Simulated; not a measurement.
# Bands of P along high-symmetry lines

P (space group Cmce, No. 64), a = 3.316 Å, b = 10.484 Å and c = 4.379 Å. The bands below were computed with LDA (a plane-wave cutoff of 420 eV and 12 × 12 × 8 k-points). Dots are the computed points. Zero is the Fermi level.

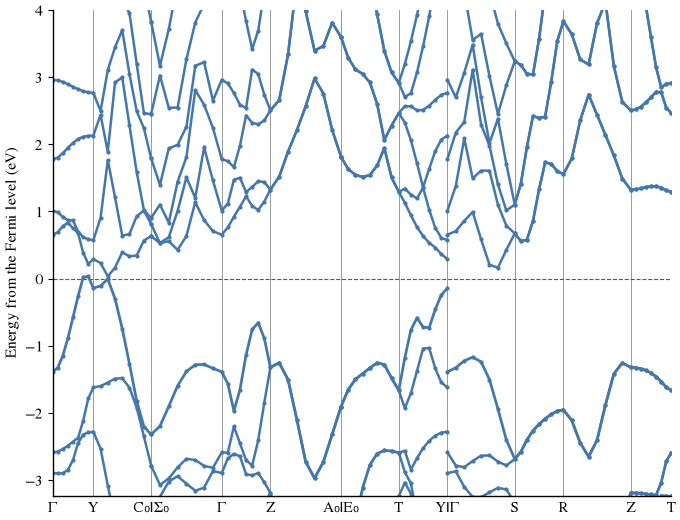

One band crosses the Fermi level on these lines, so there is no gap. It runs from −2.97 eV between A₀ and Z (about 37 % of the way from A₀) to 0.03 eV between Y and Γ (about 12 % of the way from Y).

Run times and hardware (LDA, P, 4 atoms, k-mesh 12×12×8, cutoff 420 eV), all on 4 threads of Arm Neoverse V1, shared host:

| run | dense mesh | wall time |
| --- | --- | --- |
| relaxation of atoms | – | 15 s |
| SCF, dense-mesh levels and bands, from a saved state | 14×14×10 | 9 s |
